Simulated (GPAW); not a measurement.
## Cost against accuracy in the optics of WS2 (Tungstenite)

Aim: to see which settings the spectrum of WS2 (Tungstenite) depends on, and what each costs. The cell comes from an older database entry, whose edges can differ from later determinations, mostly by under a per cent.

Main program and level: GPAW 26.7.0; DFT, LDA, plane-wave PAW (GPAW data sets), scalar-relativistic, RPA, optical limit.

The database entry behind the starting cell differs from later determinations by our own check (an axis about 1.4 % long against later determinations), so it need not match the best structure at ambient conditions.

**1. The starting structure**

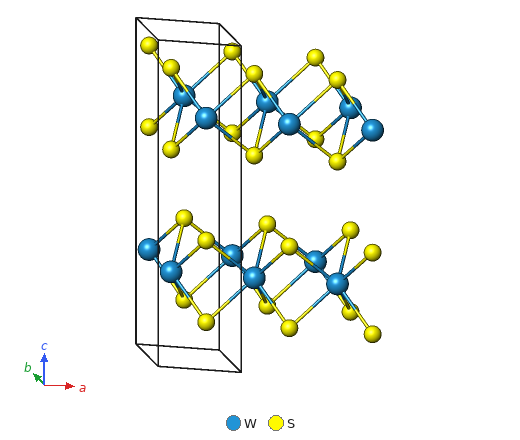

The cell as given, slightly off an axis (tungsten blue, sulfur yellow). 3×2×1 cells are drawn.

Structure file:

```
W S
1.0
     3.18000    0.00000    0.00000
    -1.59000    2.75396    0.00000
     0.00000    0.00000   12.50000
W S
2 4
Direct
  0.66667 0.33333 0.75000
  0.33333 0.66667 0.25000
  0.66667 0.33333 0.37500
  0.33333 0.66667 0.87500
  0.66667 0.33333 0.12500
  0.33333 0.66667 0.62500
```

**2. Bands for the response**

At the fixed density, many empty bands are solved on the mesh of the response, since the spectrum sums over them.

This step: DFT, LDA, plane-wave PAW (GPAW data sets), scalar-relativistic, bands at fixed density (GPAW 26.7.0).

The input, nscf.py:

```python
from ase.dft.bandgap import bandgap
from gpaw import GPAW, FermiDirac

calc = GPAW('gs.gpw').fixed_density(kpts={'size': (12, 12, 3), 'gamma': True}, nbands=110, convergence={'bands': 104},
                                    occupations=FermiDirac(0.001), txt='nscf.txt')
print('gap (eV)', bandgap(calc, output=None)[0])
print('direct gap (eV)', bandgap(calc, direct=True, output=None)[0])
print('top band over the Fermi level (eV)', min(calc.get_eigenvalues(kpt=k)[103] for k in range(len(calc.get_ibz_k_points()))) - calc.get_fermi_level())
calc.write('full.gpw', mode='all')
```

On the command line:

```console
OMP_NUM_THREADS=1 python nscf.py
```

Numbers of over 12 decimals in the logs are rounded to 6 here.

The log of the run:

```text
Diagonalizing LCAO Hamiltonian
Converting LCAO to pw mode
convergence criteria:
- Maximum integral of absolute [eigenst]ate change: 4e-08 eV^2 / valence electron
maximum number of iterations: 150

SCF iterations
|iter     |      energy | eigst |  dens |
|iter:   1||             | +3.66 |       |
|iter:   2||             | +2.51 |       |
|iter:   3||             | +1.56 |       |
[...]
|iter:  24||             | -7.01 |       |
|iter:  25||             | -7.23 |       |
|iter:  26||             | -7.48c|       |
SCF steps: 26
  __  _  _
 | _ |_)|_||  |
 |__||  | ||/\| - 26.7.0

Versions:
  Python: 3.12.14
  ASE:    3.29.0
  Numpy:  2.5.5
  Scipy:  1.18.1
  Libxc:  7.0.0

Input parameters:
  mode=PW(ecut=500.0),
  convergence={'bands': 104},
  gpts=array([18, 18, 70]),
  kpts=MonkhorstPack(size=(12, 12, 3), gamma=True),
  maxiter=150,
  nbands=110,
  occupations=Occupations(name='fermi-dirac', width=0.001, fixmagmom=False),
  parallel={},
  xc=XC(name='LDA')

--- standard output ---
gap (eV) 0.968702
direct gap (eV) 1.718061
top band over the Fermi level (eV) 35.479805
```

It took 14 min on 1 thread of Arm Neoverse V1, shared host; peak memory 0.47 GiB.

This step gave:

```
gap on the k-mesh      : 0.9687 eV
direct gap on the mesh : 1.718 eV
```

**3. Dielectric function, RPA**

Transitions between filled and empty bands, summed over the zone, give the optical response, so mesh, band count and broadening shape it.

The induced potential is part of this response.

This step: DFT, LDA, plane-wave PAW (GPAW data sets), scalar-relativistic, RPA, optical limit (GPAW 26.7.0).

The input, df.py:

```python
from gpaw.response.df import DielectricFunction

df = DielectricFunction('full.gpw', frequencies={'type': 'nonlinear', 'domega0': 0.03, 'omega2': 8},
                        ecut=50,
                        eta=0.15,
                        nbands=104,
                        txt='df.txt')
for direction in ['x', 'z']:
    df.get_dielectric_function(xc='RPA', direction=direction, filename=f'df_{direction}.csv')
```

On the command line:

```console
OMP_NUM_THREADS=1 python df.py
```

The log of the run:

```text
Using integrator: PointIntegrator
NonLinearFrequencyDescriptor(from 0.000 to 111.860 eV, 550 points)
Nonperiodic BCs:  [False False False]
Using integrator: PointIntegrator
NonLinearFrequencyDescriptor(from 0.000 to 111.860 eV, 550 points)
Nonperiodic BCs:  [False False False]

Calculating chi0 body with:
    Ground state adapter containing:
    Number of spins: 1
    Number of kpoints: 432
    Number of irreducible kpoints: 50
    Number of completely occupied states: 26
    Number of partially occupied states: 26

    Linear response parametrization:
    q_c: [0.0, 0.0, 0.0]
[...]
Calculating chi0 optical extensions with:
    Ground state adapter containing:
    Number of spins: 1
    Number of kpoints: 432
    Number of irreducible kpoints: 50
    Number of completely occupied states: 26
    Number of partially occupied states: 26

    Linear response parametrization:
    Number of frequency points: 550
    Planewave cutoff: 50.0
    Number of bands: 104
    Number of planewaves: 81
    Broadening (eta): 0.15
Integrating chi0 head and wings.

Symmetries of q_c:
    Direct symmetries (Uq -> q): 12
    Indirect symmetries (TUq -> q): 0
In total 12 allowed symmetries.

50 groups of equivalent kpoints. 88.425926% reduction.

Integral kind: spectral function wings
```

Elapsed: 1.8 min, on 1 thread; peak memory 0.44 GiB.

Numbers from this step:

- electronic dielectric constant ε∞, mean over x, y and z (by symmetry where fewer were run): 10.28
- main peak of Im epsilon, first axis: 3.335 eV

The Im ε has structure finer than the step of the table below, so its rows give means over 1 eV, whole bins alone (the curve runs from 0 to 14.0 eV). Peaks (eV: height): E ∥ x 3.3: 16.1; E ∥ z 3.1: 3.59, 9.5: 6.08, 11.5: 7.73.

Values under the direct gap are tails of Lorentzian lines. Im ε against photon energy; means over each step:

| photon energy (eV) | E ∥ x | E ∥ z |
| --- | --- | --- |
| 1 | 0.471 | 0.0669 |
| 2 | 4.80 | 0.505 |
| 3 | 14.6 | 3.22 |
| 4 | 13.2 | 2.42 |
| 5 | 11.4 | 2.21 |
| 6 | 8.67 | 2.43 |
| 7 | 6.35 | 2.94 |
| 8 | 4.28 | 3.71 |
| 9 | 3.88 | 5.20 |
| 10 | 3.40 | 5.64 |
| 11 | 3.39 | 6.19 |
| 12 | 2.70 | 5.31 |
| 13 | 2.13 | 2.68 |

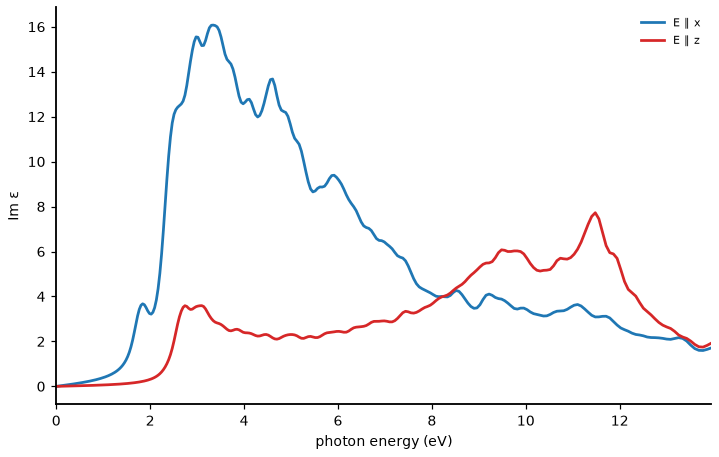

Im ε, plotted against photon energy.

**4. Scissors of 0.4 eV**

The gap is opened by hand; the transitions move up and the static response falls.

Edit df.py of step 3 so:

```diff
@@ -6,2 +6,3 @@
                         nbands=104,
+                        eshift=0.4,
                         txt='df.txt')
```

On the command line:

```console
OMP_NUM_THREADS=1 python df.py
```

The log of the run:

```text
Using integrator: PointIntegrator
NonLinearFrequencyDescriptor(from 0.000 to 111.860 eV, 550 points)
Nonperiodic BCs:  [False False False]
Using integrator: PointIntegrator
NonLinearFrequencyDescriptor(from 0.000 to 111.860 eV, 550 points)
Nonperiodic BCs:  [False False False]

Calculating chi0 body with:
    Ground state adapter containing:
    Number of spins: 1
    Number of kpoints: 432
    Number of irreducible kpoints: 50
    Number of completely occupied states: 26
    Number of partially occupied states: 26

    Linear response parametrization:
    q_c: [0.0, 0.0, 0.0]
[...]
Calculating chi0 optical extensions with:
    Ground state adapter containing:
    Number of spins: 1
    Number of kpoints: 432
    Number of irreducible kpoints: 50
    Number of completely occupied states: 26
    Number of partially occupied states: 26

    Linear response parametrization:
    Number of frequency points: 550
    Planewave cutoff: 50.0
    Number of bands: 104
    Number of planewaves: 81
    Broadening (eta): 0.15
Integrating chi0 head and wings.

Symmetries of q_c:
    Direct symmetries (Uq -> q): 12
    Indirect symmetries (TUq -> q): 0
In total 12 allowed symmetries.

50 groups of equivalent kpoints. 88.425926% reduction.

Integral kind: spectral function wings
```

The job ended after 1.9 min (1 thread; peak memory 0.44 GiB).

Read-outs, printed or worked out from the files:

* electronic dielectric constant ε∞, mean over x, y and z (by symmetry where fewer were run): 9.494
* main peak of Im epsilon, first axis: 3.737 eV

The runs together, line E ∥ x. The Im ε, E ∥ x by photon energy; read off at these points:

| photon energy (eV) | base run | scissors of 0.4 eV |
| --- | --- | --- |
| 0.0 | 0 | 0 |
| 1.0 | 0.390 | 0.237 |
| 2.0 | 3.23 | 1.87 |
| 3.0 | 15.5 | 12.5 |
| 3.3 | 16.1 | 15.0 |
| 3.7 | 14.4 | 16.1 |
| 4.0 | 12.6 | 14.8 |
| 4.6 | 13.7 | 12.4 |
| 5.0 | 11.5 | 13.7 |
| 6.0 | 9.22 | 8.87 |
| 7.0 | 6.40 | 7.09 |
| 8.0 | 4.12 | 4.86 |
| 9.0 | 3.58 | 4.17 |
| 10.0 | 3.44 | 3.73 |
| 11.0 | 3.58 | 3.29 |
| 12.0 | 2.64 | 3.11 |
| 13.0 | 2.10 | 2.19 |

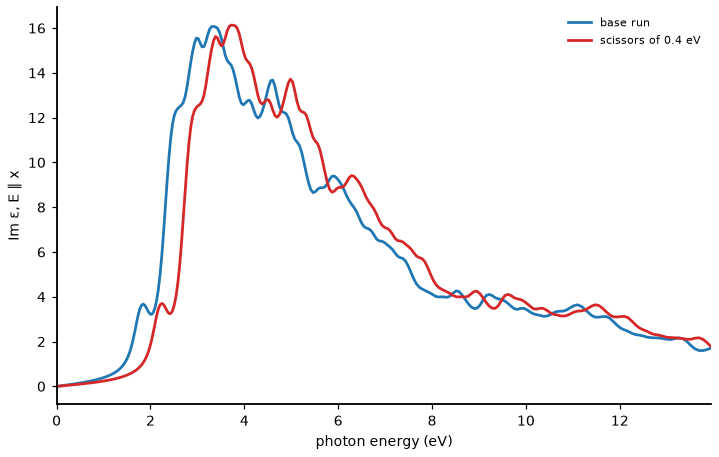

Im ε, E ∥ x, plotted against photon energy.

ε∞ goes from 10.3 to 9.49 and the main peak goes from 3.34 to 3.74 eV, at about the same cost with the bands' step included (this step alone took 1.9 min, against 1.8 min).

**5. Scissors of 0.8 eV**

A scissors shift moves all empty bands up rigidly, as a cheap stand-in for the quasiparticle correction.

Edit df.py of step 4 so:

```diff
@@ -6,3 +6,3 @@
                         nbands=104,
-                        eshift=0.4,
+                        eshift=0.8,
                         txt='df.txt')
```

On the command line:

```console
OMP_NUM_THREADS=1 python df.py
```

The log of the run:

```text
Using integrator: PointIntegrator
NonLinearFrequencyDescriptor(from 0.000 to 111.860 eV, 550 points)
Nonperiodic BCs:  [False False False]
Using integrator: PointIntegrator
NonLinearFrequencyDescriptor(from 0.000 to 111.860 eV, 550 points)
Nonperiodic BCs:  [False False False]

Calculating chi0 body with:
    Ground state adapter containing:
    Number of spins: 1
    Number of kpoints: 432
    Number of irreducible kpoints: 50
    Number of completely occupied states: 26
    Number of partially occupied states: 26

    Linear response parametrization:
    q_c: [0.0, 0.0, 0.0]
[...]
Calculating chi0 optical extensions with:
    Ground state adapter containing:
    Number of spins: 1
    Number of kpoints: 432
    Number of irreducible kpoints: 50
    Number of completely occupied states: 26
    Number of partially occupied states: 26

    Linear response parametrization:
    Number of frequency points: 550
    Planewave cutoff: 50.0
    Number of bands: 104
    Number of planewaves: 81
    Broadening (eta): 0.15
Integrating chi0 head and wings.

Symmetries of q_c:
    Direct symmetries (Uq -> q): 12
    Indirect symmetries (TUq -> q): 0
In total 12 allowed symmetries.

50 groups of equivalent kpoints. 88.425926% reduction.

Integral kind: spectral function wings
```

Elapsed: 1.8 min, on 1 thread; peak memory 0.44 GiB.

This step gave:

| Item | Value |
| --- | --- |
| electronic dielectric constant ε∞, mean over x, y and z (by symmetry where fewer were run) | 8.849 |
| main peak of Im epsilon, first axis | 4.132 eV |

The runs together, line E ∥ x. Table of Im ε, E ∥ x by photon energy; read off at these points:

| photon energy (eV) | base run | scissors of 0.8 eV |
| --- | --- | --- |
| 0.0 | 0 | 0 |
| 1.0 | 0.390 | 0.161 |
| 2.0 | 3.23 | 0.623 |
| 3.0 | 15.5 | 4.98 |
| 3.3 | 16.1 | 12.1 |
| 4.0 | 12.6 | 15.7 |
| 4.6 | 13.7 | 13.9 |
| 5.0 | 11.5 | 12.4 |
| 6.0 | 9.22 | 10.6 |
| 7.0 | 6.40 | 8.45 |
| 8.0 | 4.12 | 6.01 |
| 9.0 | 3.58 | 4.01 |
| 10.0 | 3.44 | 4.09 |
| 11.0 | 3.58 | 3.23 |
| 12.0 | 2.64 | 3.55 |
| 13.0 | 2.10 | 2.44 |

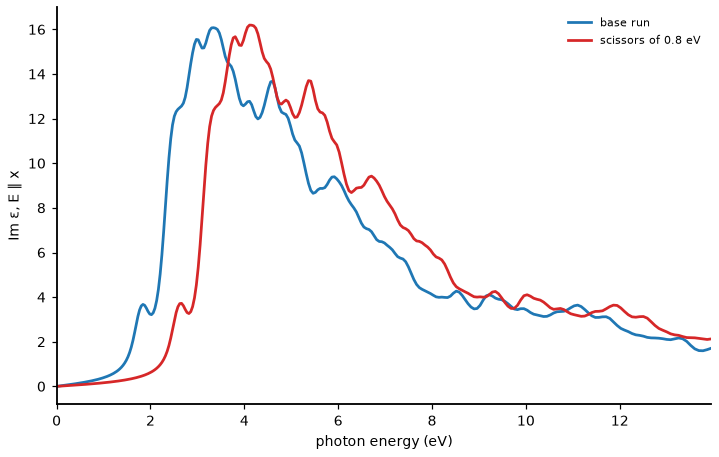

Im ε, E ∥ x, plotted against photon energy.

ε∞ goes from 10.3 to 8.85 and the main peak goes from 3.34 to 4.13 eV, at about the same cost with the bands' step included (this step alone took 1.8 min, against 1.8 min).

**6. Scissors of 1.2 eV**

Edit df.py of step 5 so:

```diff
@@ -6,3 +6,3 @@
                         nbands=104,
-                        eshift=0.8,
+                        eshift=1.2,
                         txt='df.txt')
```

On the command line:

```console
OMP_NUM_THREADS=1 python df.py
```

The log of the run:

```text
Using integrator: PointIntegrator
NonLinearFrequencyDescriptor(from 0.000 to 111.860 eV, 550 points)
Nonperiodic BCs:  [False False False]
Using integrator: PointIntegrator
NonLinearFrequencyDescriptor(from 0.000 to 111.860 eV, 550 points)
Nonperiodic BCs:  [False False False]

Calculating chi0 body with:
    Ground state adapter containing:
    Number of spins: 1
    Number of kpoints: 432
    Number of irreducible kpoints: 50
    Number of completely occupied states: 26
    Number of partially occupied states: 26

    Linear response parametrization:
    q_c: [0.0, 0.0, 0.0]
[...]
Calculating chi0 optical extensions with:
    Ground state adapter containing:
    Number of spins: 1
    Number of kpoints: 432
    Number of irreducible kpoints: 50
    Number of completely occupied states: 26
    Number of partially occupied states: 26

    Linear response parametrization:
    Number of frequency points: 550
    Planewave cutoff: 50.0
    Number of bands: 104
    Number of planewaves: 81
    Broadening (eta): 0.15
Integrating chi0 head and wings.

Symmetries of q_c:
    Direct symmetries (Uq -> q): 12
    Indirect symmetries (TUq -> q): 0
In total 12 allowed symmetries.

50 groups of equivalent kpoints. 88.425926% reduction.

Integral kind: spectral function wings
```

The job ended after 1.8 min (1 thread; peak memory 0.44 GiB).

This step gave:

```
electronic dielectric constant ε∞, mean over x, y and z (by symmetry where fewer were run) : 8.310
main peak of Im epsilon, first axis                                                        : 4.533 eV
```

The runs together, line E ∥ x. Im ε, E ∥ x against photon energy; read off at these points:

```
photon energy (eV)  base run  scissors of 1.2 eV
               0.0         0                   0
               1.0     0.390               0.117
               2.0      3.23               0.361
               3.0      15.5                3.64
               3.3      16.1                3.61
               4.0      12.6                13.8
               4.5      13.2                16.2
               4.6      13.7                16.2
               5.0      11.5                13.9
               6.0      9.22                12.4
               7.0      6.40                9.21
               8.0      4.12                6.67
               9.0      3.58                4.36
              10.0      3.44                3.64
              11.0      3.58                3.46
              12.0      2.64                3.38
              13.0      2.10                3.04
```

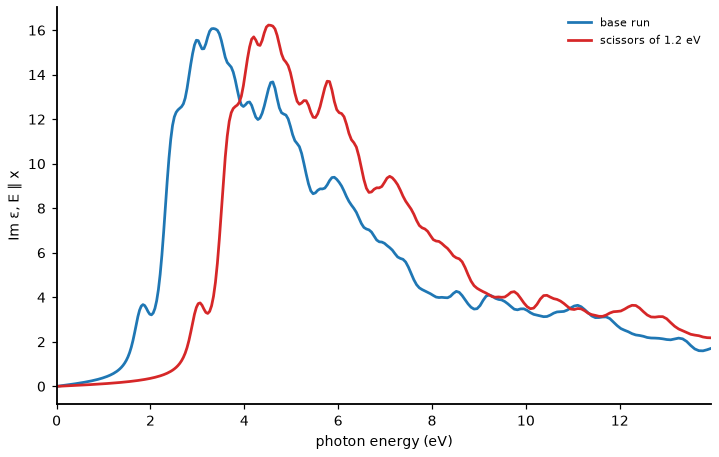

Im ε, E ∥ x against photon energy.

ε∞ goes from 10.3 to 8.31 and the main peak goes from 3.34 to 4.53 eV, at about the same cost with the bands' step included (this step alone took 1.8 min, against 1.8 min).

**7. Scissors of 1.6 eV**

Edit df.py of step 6 so:

```diff
@@ -6,3 +6,3 @@
                         nbands=104,
-                        eshift=1.2,
+                        eshift=1.6,
                         txt='df.txt')
```

On the command line:

```console
OMP_NUM_THREADS=1 python df.py
```

The log of the run:

```text
Using integrator: PointIntegrator
NonLinearFrequencyDescriptor(from 0.000 to 111.860 eV, 550 points)
Nonperiodic BCs:  [False False False]
Using integrator: PointIntegrator
NonLinearFrequencyDescriptor(from 0.000 to 111.860 eV, 550 points)
Nonperiodic BCs:  [False False False]

Calculating chi0 body with:
    Ground state adapter containing:
    Number of spins: 1
    Number of kpoints: 432
    Number of irreducible kpoints: 50
    Number of completely occupied states: 26
    Number of partially occupied states: 26

    Linear response parametrization:
    q_c: [0.0, 0.0, 0.0]
[...]
Calculating chi0 optical extensions with:
    Ground state adapter containing:
    Number of spins: 1
    Number of kpoints: 432
    Number of irreducible kpoints: 50
    Number of completely occupied states: 26
    Number of partially occupied states: 26

    Linear response parametrization:
    Number of frequency points: 550
    Planewave cutoff: 50.0
    Number of bands: 104
    Number of planewaves: 81
    Broadening (eta): 0.15
Integrating chi0 head and wings.

Symmetries of q_c:
    Direct symmetries (Uq -> q): 12
    Indirect symmetries (TUq -> q): 0
In total 12 allowed symmetries.

50 groups of equivalent kpoints. 88.425926% reduction.

Integral kind: spectral function wings
```

Wall time 1.8 min (1 thread); peak memory 0.44 GiB.

Read-outs, printed or worked out from the files:

- electronic dielectric constant ε∞, mean over x, y and z (by symmetry where fewer were run): 7.850
- main peak of Im epsilon, first axis: 4.943 eV

The runs together, line E ∥ x. Im ε, E ∥ x against photon energy; read off at these points:

```
photon energy (eV)  base run  scissors of 1.6 eV
               0.0         0                   0
               1.0     0.390              0.0884
               2.0      3.23               0.244
               3.0      15.5               0.983
               3.3      16.1                2.88
               4.0      12.6                10.4
               4.6      13.7                15.7
               5.0      11.5                16.2
               6.0      9.22                12.5
               7.0      6.40                8.95
               8.0      4.12                7.79
               9.0      3.58                5.68
              10.0      3.44                4.09
              11.0      3.58                3.93
              12.0      2.64                3.15
              13.0      2.10                3.19
```

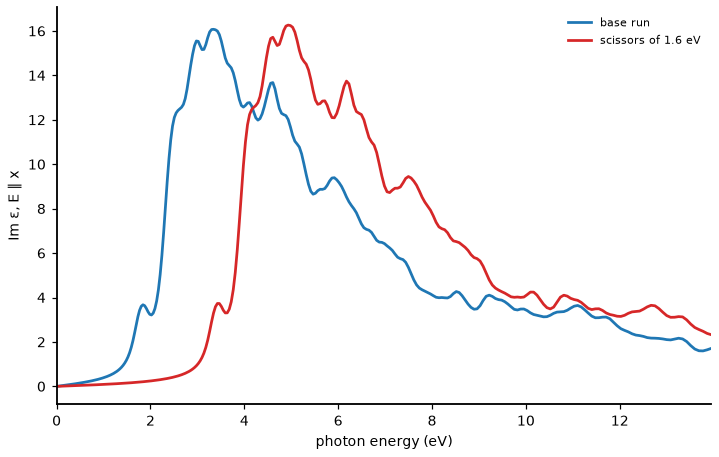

Im ε, E ∥ x against photon energy.

ε∞ goes from 10.3 to 7.85 and the main peak goes from 3.34 to 4.94 eV, at about the same cost with the bands' step included (this step alone took 1.8 min, against 1.8 min).

(Part 1 of 2 ends here.)

[Machine, clock and banner lines and Python warnings are left out of the logs.]

[Logs are printed without paths, hosts, clocks, repeated set-up lines and the standing remarks that a program may print on its own settings, such as how far it seeks lower states.]

[Hosts, paths, dates, database ids (printed as entryN), source tags and the programs' standing remarks are cut or masked in the printed files.]
